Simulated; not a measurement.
Run report: MnO, single-point calculation

System: MnO (Fm-3m, 4 atoms in the cell).
Method: DFT PBEsol+U, scalar-relativistic, plane waves, PAW, Ueff = 1.9 eV on Mn d, spin-polarised.

The structure derives from an entry of the Crystallography Open Database. It belongs to a series of runs on one base structure; here: coarse mesh, to find the state of the open shells. Figures and captions count atoms from 1; the log counts them from 0 in places.

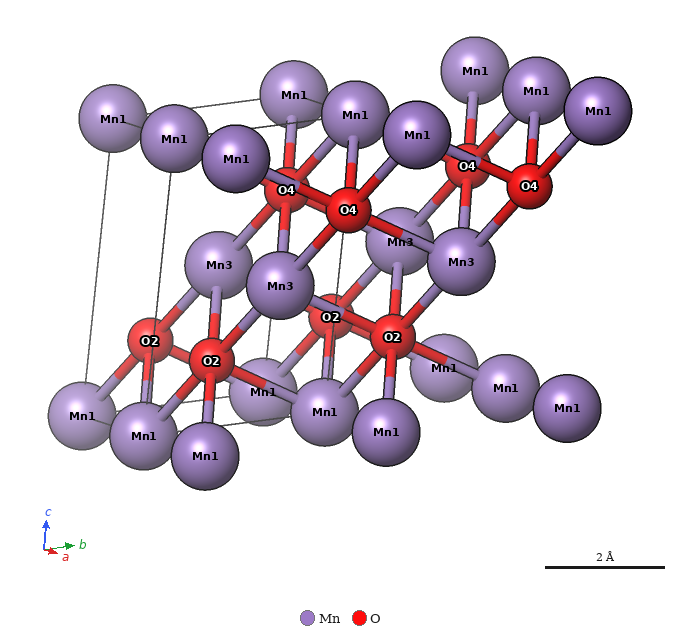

The structure (ball-and-stick view of the reduced cell, repeated 2 × 2 × 1, seen slightly off an axis; atoms are numbered from 1 in the order of the input). Near neighbours in the crystal (not all of them lie inside the picture): Mn has 6 O at 2.22 Å; O has 6 Mn at 2.22 Å.

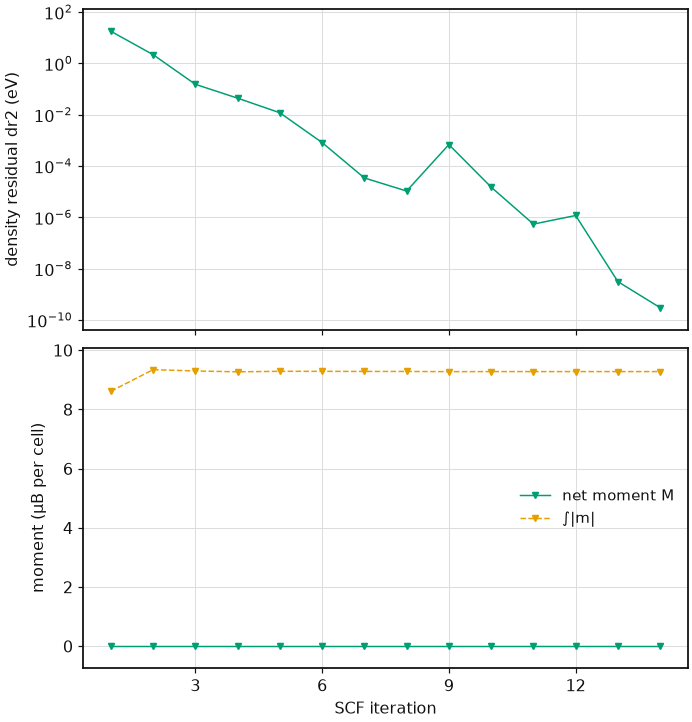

Convergence of the self-consistent field: density residual dr2 and magnetic moment against the SCF iteration. The residual falls unevenly and jumps up by a factor of two or more 2 times on the way down. The net moment stays at 0.0 μB per cell.

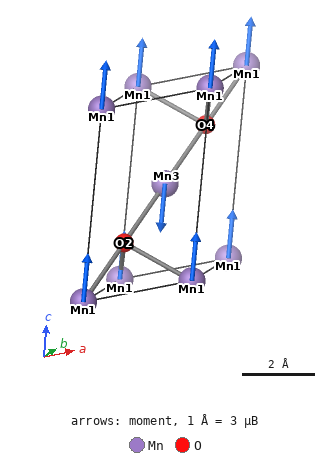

Magnetic moments of the sites as blue arrows (ball-and-stick view of the reduced cell, seen slightly off an axis; atoms are numbered from 1 in the order of the input); small moments hardly show. The run is collinear, so the axis drawn is arbitrary. Site moments: Mn3 (−4.15 μB); Mn1 (4.15 μB). They are counted near the atoms and needn't add up to the moment of the cell.

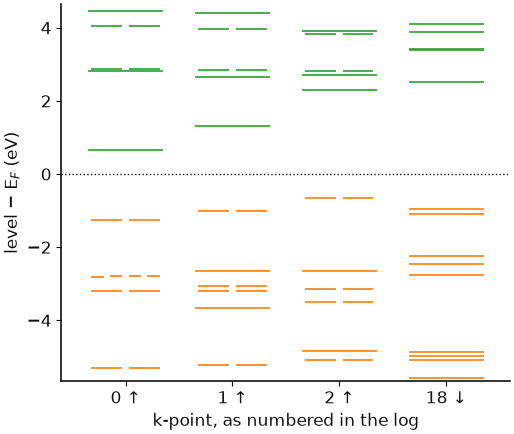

Kohn–Sham levels near the Fermi level (dotted) at the few k-points that the log prints; levels within 0.02 eV of each other stand side by side. Among these points the highest filled and lowest empty levels are 1.31 eV apart, which is the gap on the mesh.

The input and output of the run follow.

## The input
```yaml
crystal:
  lattice:
    - [0.0, 2.2220003343, 2.2220003343]
    - [2.2220003343, 0.0, 2.2220003343]
    - [4.4440006686, 4.4440006686, 0.0]
  atoms:
    - { symbol: Mn, position: [0.0, 0.0, 0.0], spin: 5.0 }
    - { symbol: O, position: [0.5, 0.5, 0.25] }
    - { symbol: Mn, position: [0.0, 0.0, 0.5], spin: -5.0 }
    - { symbol: O, position: [0.5, 0.5, 0.75] }
basis:
  ecutwfc: 420
  ecutrho_ratio: 4
kpoints:
  mp_grid: { grid: [5, 5, 5] }
hamiltonian:
  xc: pbesol
  hubbard: { sites: [{ species: Mn, l: d, u_eff: 1.9 }] }
scf:
  occupations: { method: gaussian, width: 0.05 }
output:
  forces: true
  stress: true
  eigenvalues: true
  populations: true
  hubbard: { sites: [{ species: Mn, l: d }] }
  write_density: true
  write_potential: true
  elf: true
  volumetric_format: npy
magnetization:
  spin_polarized: true
```

Launched with:
```bash
dft run input.yaml --threads 4 --pin off --max-ram 9216MiB --backend cpu --events-out ev --progress --plain --runs-dir out
```

## Output
```
Mn: projections on atomic orbitals take those of the free atom [Ne] 3s2 3p6 3d5 4s2, of charge +0.00 (hamiltonian.pseudopotentials.projection_atoms); the dataset's partial waves leave at most 9.0e-7 of an orbital's norm unspanned inside its sphere
O: projections on atomic orbitals take those of the free atom [He] 2s2 2p4, of charge +0.00 (hamiltonian.pseudopotentials.projection_atoms); the dataset's partial waves leave at most 1.9e-8 of an orbital's norm unspanned inside its sphere
Engine: dft, x86_64-unknown-linux-gnu
Pseudopotentials: kind: paw
Pseudopotential: Mn, paw, valence charge 15, recommended cutoff 420 eV (normal), Mn.paw
Pseudopotential: O, paw, valence charge 6, recommended cutoff 420 eV (normal), O.paw
Functional definition: PBEsol
  exchange = pbesol_x
  correlation = pbesol_c
Crystal: 4 atoms, lattice volume = 43.883 Å³
Basis set: ecut = 420 eV, 845 PW (Γ), exchange–correlation on 48×48×90 points (8 copies of the dense FFT grid, shifted against one another)
Bands: 32, of which v1, the nominal top of the filled ones, is band 21 counted from 1 (20 counted from 0)
Symmetry: 12 space group operations
Space group: R-3m (ITA 166), of the structure as read, at distance tolerance 3.5e-5 Å
Magnetic group: BNS 166.102 (UNI 1332), of the structure as read, at distance tolerance 3.5e-5 Å
k-points: 19 of 125
Non-local potential: Mn, projectors of the file, l = 0: 3, l = 1: 2, l = 2: 3, l = 3: 1
Non-local potential: O, projectors of the file, l = 0: 2, l = 1: 2, l = 2: 1
PAW form: soft (Blöchl's): semilocal exchange-correlation on the pseudo side does not see the compensation charge
PAW frozen core: Mn, regenerated for the run's functional, and the local potential with it (the file was generated under x = pbe(κ = 0.804, μ = 0.2195149727645171), c = pbe(β = 0.06672455060314922))
PAW frozen core: O, regenerated for the run's functional, and the local potential with it (the file was generated under x = pbe(κ = 0.804, μ = 0.2195149727645171), c = pbe(β = 0.06672455060314922))
PAW one-centre angular grid: Mn, 590 points (default); XC on 64 Gauss nodes
PAW one-centre angular grid: O, 110 points (default); XC on 64 Gauss nodes
Initial density: superposition of atomic densities (chi_scale 0.1, normalization cell, long waves kept (reshape's long-wave potential 0.00 eV rms))
Starting moments: Σ|m| = 10 μB on 2 of 4 sites
Starting magnetic order: antiferromagnet; a translation exchanges its spin sublattices: spin-degenerate at every k-point
Initial wavefunctions: pseudopotential atomic-orbital guess
Functional: x = pbesol(κ = 0.804, μ = 0.12345679012345678), c = pbesol(β = 0.046)
the translation (0, 0, 0.5) carries every atom to within crystal.symmetry.tolerance of an atom of its element with the starting moment reversed, but both spin channels are solved: the dense FFT box has an odd point count along it
SCF iter   1: F=—  HF=-8860.588971 eV  |F-HF|=—  |Δ(HF+E_count)|=         —  Δρ=1.12e-1 (↑1.12e-1 ↓1.12e-1)  dr2=1.79e1  dr2_m=3.49e-1  M=0.000 μB ∫|m|=8.613 μB  β_m=0.30  ethr=3.10e-3  ⟨swp⟩=4.9  Hψ=4282  notcnv=0  defer=2
preconditioner: auto → none  [insulator: Δε(μ)=0.693 eV  Ē_g=11.998 eV  σ=0.050 eV  W_gap=1.00  n_scr=16 (ndim 8)  ℏωp=28.6 eV  f_vac=0.000  D(μ)=0.00/eV (n_scr^D=0)  ε∞_Penn≈6.7]
SCF iter   2: F=—  HF=-8858.026760 eV  |F-HF|=—  |Δ(HF+E_count)|=    2.56e0  Δρ=4.23e-2 (↑4.23e-2 ↓4.23e-2)  dr2=2.19e0  dr2_m=1.96e-1  M=0.000 μB ∫|m|=9.342 μB  β_m=1.00  ethr=3.10e-3  ⟨swp⟩=3.8  Hψ=2856  notcnv=0  defer=172
SCF iter   3: F=—  HF=-8858.045890 eV  |F-HF|=—  |Δ(HF+E_count)|=   1.91e-2  Δρ=1.11e-2 (↑1.11e-2 ↓1.11e-2)  dr2=1.53e-1  dr2_m=1.12e-3  M=0.000 μB ∫|m|=9.299 μB  β_m=1.00  ethr=3.10e-3  ⟨swp⟩=2.4  Hψ=2125  notcnv=0  defer=176
SCF iter   4: F=—  HF=-8858.076002 eV  |F-HF|=—  |Δ(HF+E_count)|=   3.01e-2  Δρ=7.42e-3 (↑7.41e-3 ↓7.42e-3)  dr2=4.41e-2  dr2_m=3.79e-4  M=0.000 μB ∫|m|=9.270 μB  β_m=0.30  ethr=3.65e-4  ⟨swp⟩=2.4  Hψ=1948  notcnv=0  defer=174
SCF iter   5: F=—  HF=-8858.091785 eV  |F-HF|=—  |Δ(HF+E_count)|=   1.58e-2  Δρ=3.01e-3 (↑3.00e-3 ↓3.01e-3)  dr2=1.19e-2  dr2_m=6.40e-4  M=0.000 μB ∫|m|=9.287 μB  β_m=1.00  ethr=1.05e-4  ⟨swp⟩=2.2  Hψ=1710  notcnv=0  defer=174
SCF iter   6: F=—  HF=-8858.096539 eV  |F-HF|=—  |Δ(HF+E_count)|=   4.75e-3  Δρ=6.95e-4 (↑6.95e-4 ↓6.93e-4)  dr2=8.21e-4  dr2_m=5.67e-6  M=0.000 μB ∫|m|=9.286 μB  β_m=0.30  ethr=2.84e-5  ⟨swp⟩=2.8  Hψ=2337  notcnv=0  defer=174
SCF iter   7: F=—  HF=-8858.097865 eV  |F-HF|=—  |Δ(HF+E_count)|=   1.33e-3  Δρ=2.43e-4 (↑2.40e-4 ↓2.43e-4)  dr2=3.43e-5  dr2_m=1.10e-5  M=0.000 μB ∫|m|=9.283 μB  β_m=0.30  ethr=1.95e-6  ⟨swp⟩=2.1  Hψ=1967  notcnv=0  defer=174
Mixer restart at iter 7: flushing history
spin-set hold released at iteration 7 (site moments contracting): the magnetisation degrees of freedom join the quasi-Newton model from the next iteration; the mixer history was flushed
SCF iter   8: F=—  HF=-8858.098560 eV  |F-HF|=—  |Δ(HF+E_count)|=   6.95e-4  Δρ=2.73e-4 (↑2.73e-4 ↓2.72e-4)  dr2=1.06e-5  dr2_m=2.62e-5  M=0.000 μB ∫|m|=9.282 μB  β_m=0.65  ethr=8.17e-8  ⟨swp⟩=2.0  Hψ=1840  notcnv=0  defer=174
SCF iter   9: F=—  HF=-8858.099578 eV  |F-HF|=—  |Δ(HF+E_count)|=   1.02e-3  Δρ=6.80e-4 (↑6.78e-4 ↓6.80e-4)  dr2=6.85e-4  dr2_m=4.57e-6  M=0.000 μB ∫|m|=9.276 μB  β_m=0.50  ethr=2.52e-8  ⟨swp⟩=3.3  Hψ=2534  notcnv=0  defer=174
SCF iter  10: F=—  HF=-8858.099412 eV  |F-HF|=—  |Δ(HF+E_count)|=   1.65e-4  Δρ=2.04e-4 (↑2.04e-4 ↓2.01e-4)  dr2=1.51e-5  dr2_m=1.21e-5  M=0.000 μB ∫|m|=9.278 μB  β_m=0.58  ethr=2.52e-8  ⟨swp⟩=3.0  Hψ=2181  notcnv=0  defer=174
SCF iter  11: F=—  HF=-8858.099411 eV  |F-HF|=—  |Δ(HF+E_count)|=   1.97e-6  Δρ=8.08e-5 (↑7.99e-5 ↓8.08e-5)  dr2=5.45e-7  dr2_m=2.37e-6  M=0.000 μB ∫|m|=9.278 μB  β_m=0.76  ethr=2.52e-8  ⟨swp⟩=2.1  Hψ=1542  notcnv=0  defer=174
SCF iter  12: F=—  HF=-8858.099411 eV  |F-HF|=—  |Δ(HF+E_count)|=   4.44e-7  Δρ=3.57e-5 (↑3.32e-5 ↓3.57e-5)  dr2=1.18e-6  dr2_m=4.90e-8  M=0.000 μB ∫|m|=9.278 μB  β_m=0.59  ethr=2.38e-10  ⟨swp⟩=12.7  Hψ=8861  notcnv=0
iter 13 met the thresholds in force, and the SCF goes on: an eigenvalue changes by 0.09 meV, over its tolerance of 0.06 meV (output.eigenvalues, Limitations)
SCF iter  13: F=-8858.099411 eV  HF=-8858.099411 eV  |F-HF|=2.86e-9  |Δ(HF+E_count)|=   4.27e-7  Δρ=1.98e-6 (↑1.98e-6 ↓1.23e-6)  dr2=3.12e-9  dr2_m=4.74e-10  M=0.000 μB ∫|m|=9.278 μB  β_m=0.51  ethr=2.38e-10  ⟨swp⟩=6.6  Hψ=7162  notcnv=0
SCF iter  14: F=-8858.099411 eV  HF=-8858.099411 eV  |F-HF|=1.24e-10  |Δ(HF+E_count)|=  6.35e-10  Δρ=8.52e-7 (↑8.52e-7 ↓8.52e-7)  dr2=3.02e-10  dr2_m=2.33e-10  M=0.000 μB ∫|m|=9.278 μB  ethr=7.44e-12  ⟨swp⟩=4.3  Hψ=5363  notcnv=0
SCF 1 converged in 14 iterations: F = -8858.099411 eV  dr2 = 3.02e-10
  greatest PAW one-centre occupation: 1.004 electrons in one spin orbital (limit 2), on the Mn atom at site 0 (counted from 0), in its partial waves of l = 1
SCF converged after 14 iterations
an eigenvalue changed by more than its tolerance at an iteration that met the thresholds in force, so the SCF went on 1 time: the last check found none over its tolerance
Magnetization: 0.0000 μB (21.0000 up, 21.0000 down)
Absolute magnetization: 9.2790 μB (∫|ρ↑−ρ↓|, with the PAW one-centre terms)
Spin contamination: 4.8595 ħ² per cell (⟨S²⟩ above its minimum at these occupations)
Per-site moments (μB) at R_I (Å): [(4.152885302153331, 0.9165751378987499), (-5.085868299229444e-7, 0.9165751378987501), (-4.152885712347207, 0.9165751378987501), (-5.085868297522556e-7, 0.9165751378987499)]
Free energy (F): -8858.099411 eV
Harris-Foulkes:  -8858.099411 eV  (|F-HF|=1.24e-10)
Internal energy: -8858.099411 eV  (E = F + TS)
E sigma→0 (E₀):  -8858.099411 eV
Fermi energy:    12.682525 eV
--- Per-component energies (eV) ---
  E_band       = -505.065683
  E_kinetic    = 946.130419
  E_local      = -4457.662872  (includes V_loc(G=0)·N_el)
  E_nonlocal   = 608.947499
  E_hartree    = 1782.324572
  E_xc         = -365.064245
  E_vxc        = -468.718424  (∫ρ·V_xc dr)
  E_hubbard    = 0.699263  (on-site DFT+U / exact-exchange correction)
  E_vhub       = -8.712790  (the Hubbard potential's part of the band-sum identity)
  E_paw        = -2860.874190  (= ΣΔE_a)
  E_vpaw       = -689.703603  (= ΣTr[D̂ρ^β])
  E_aug_tail   = 0.004773  (compensation charges beyond the density's cutoff)
  E_ewald      = -4513.014505
  E_core_change = 0.409876  (= ΣΔE_core)
  E_smearing   = -0.000000  (= −TS)
  E_closure    = 0.000000  (closes the sum)
  Σ components = -8858.099411   (vs F -8858.099411, Δ=0.00e0)
--- Forces (eV/Å), atoms counted from 1 ---
  atom   1  Mn    -0.00000000     0.00000000     0.00000000
  atom   2  O     -0.00000012    -0.00000012     0.00000012
  atom   3  Mn     0.00000000     0.00000000     0.00000000
  atom   4  O      0.00000012     0.00000012    -0.00000012
  max |Σ_I F_I| component: 0.00e0 eV/Å
--- Stress (GPa, compression-positive) ---
       -3.118576      -1.343465       1.343465
       -1.343465      -3.118576       1.343465
        1.343465       1.343465      -3.118576
  P = ⅓ Tr σ = -3.1186 GPa (-31.186 kbar)
--- Band table (eV; the first three rows and the last of 38) ---
  k-point 0 ↑: bands = ["-68.1254", "-63.2765", "-37.0262", "-36.9900", "-36.9900", "-32.2564", "-32.2278", "-32.2278", "-6.5652", "-5.5437", "5.3176", "7.3786", "7.3786", "9.4968", "9.4968", "9.8667", "9.8828", "9.8828", "9.8843", "11.4200", "11.4200", "13.3357", "15.5055", "15.5505", "15.5505", "16.7297", "16.7297", "17.1325", "21.8357", "25.5997", "25.5997", "27.3719"]
  k-point 1 ↑: bands = ["-68.1255", "-63.2764", "-37.0261", "-36.9900", "-36.9900", "-32.2566", "-32.2279", "-32.2279", "-6.4781", "-5.6534", "5.6046", "7.4523", "7.4523", "9.0316", "9.4879", "9.4879", "9.6138", "9.6138", "10.0428", "11.6859", "11.6859", "14.0051", "15.3468", "15.5266", "15.5266", "16.6445", "16.6445", "17.0957", "22.0883", "26.0048", "26.0048", "26.5197"]
  k-point 2 ↑: bands = ["-68.1256", "-63.2763", "-37.0260", "-36.9900", "-36.9900", "-32.2569", "-32.2279", "-32.2279", "-6.2421", "-5.9254", "6.3452", "7.5979", "7.5979", "7.8415", "9.1908", "9.1908", "9.5295", "9.5295", "10.0340", "12.0267", "12.0267", "14.9707", "15.3993", "15.4873", "15.4873", "16.5043", "16.5043", "16.5979", "23.0567", "24.7950", "27.0642", "27.0642"]
  k-point 18 ↓: bands = ["-68.1207", "-63.2706", "-37.0333", "-37.0179", "-37.0128", "-32.2830", "-32.2562", "-32.2455", "-5.5624", "-5.5166", "6.1885", "6.5246", "7.1138", "7.5953", "7.7054", "7.8189", "9.9172", "10.2320", "10.4527", "11.5783", "11.7403", "15.1964", "16.0615", "16.1078", "16.5687", "16.7825", "19.9554", "20.1393", "21.6938", "22.1073", "22.5029", "23.0315"]
Occupation matrices written to [file]
--- Löwdin populations: 4 sites ---
  site symbol       q [e]    m [muB]
     0     Mn     13.8169     4.5986
     1      O      7.0583    -0.0000
     2     Mn     13.8169    -4.5986
     3      O      7.0583    -0.0000
  spilling = 0.005940 (of n_electrons = 42.000000)
--- Occupation matrices: 2 shells (run DFT+U table (all-electron-ortho-atomic); ε = 4.94e-4) ---
  Mn0 d_3D: site group Oh (m-3m); on the run's cell D3d (-3m)
  Mn0 d_3D up     Tr n = 4.9602  λ = 0.989 0.989 0.993 0.994 0.994  [2× z2 0.47 (Eg 0.94) Eg(0.94)/Eg(1.00) | 3× xz 0.32 (T2g 0.96) T2g(0.96)/Eg(0.67)]
  Mn0 d_3D dn     Tr n = 0.3616  λ = 0.041 0.042 0.042 0.118 0.118  [xz 0.33 (T2g 1.00) T2g(1.00)/A1g(1.00) | 2× xz 0.33 (T2g 1.00) T2g(1.00)/Eg(1.00) | 2× z2 0.50 (Eg 1.00) Eg(1.00)/Eg(1.00)]
  Mn2 d_3D: site group Oh (m-3m); on the run's cell D3d (-3m)
  Mn2 d_3D up     Tr n = 0.3616  λ = 0.041 0.042 0.042 0.118 0.118  [xz 0.33 (T2g 1.00) T2g(1.00)/A1g(1.00) | 2× xz 0.33 (T2g 1.00) T2g(1.00)/Eg(1.00) | 2× z2 0.50 (Eg 1.00) Eg(1.00)/Eg(1.00)]
  Mn2 d_3D dn     Tr n = 4.9602  λ = 0.989 0.989 0.993 0.994 0.994  [2× z2 0.47 (Eg 0.94) Eg(0.94)/Eg(1.00) | 3× xz 0.32 (T2g 0.96) T2g(0.96)/Eg(0.67)]
  Tr n, λ and their labels are of the run-group-symmetrised matrices; stabiliser: 24 of 48 elements of G0×{1,Θ} (closed), max defect 1.4e-6 at τ = 1.0e-4
```

## Results in brief

| quantity | value |
| --- | --- |
| outcome | converged |
| space group (tolerance 0.01 Å) | Fm-3m (225) |
| electrons treated | 42 |
| free energy | −8858.0994 eV |
| Fermi energy | 12.683 eV |
| gap on the k-point mesh | 1.31 eV |
| net moment of the cell | 0.00 μB |
| integrated absolute moment | 9.28 μB |
| pressure | −3.12 GPa |
| largest force (length of the vector) | under 0.001 eV/Å |
| hardware | 4 threads of Intel Xeon @ 2.50GHz (Skylake/Cascade Lake), 64 GiB of memory available, shared host |
| wall time | 3.1 s (CPU time 10 s) |
| peak memory | 0.45 GiB |
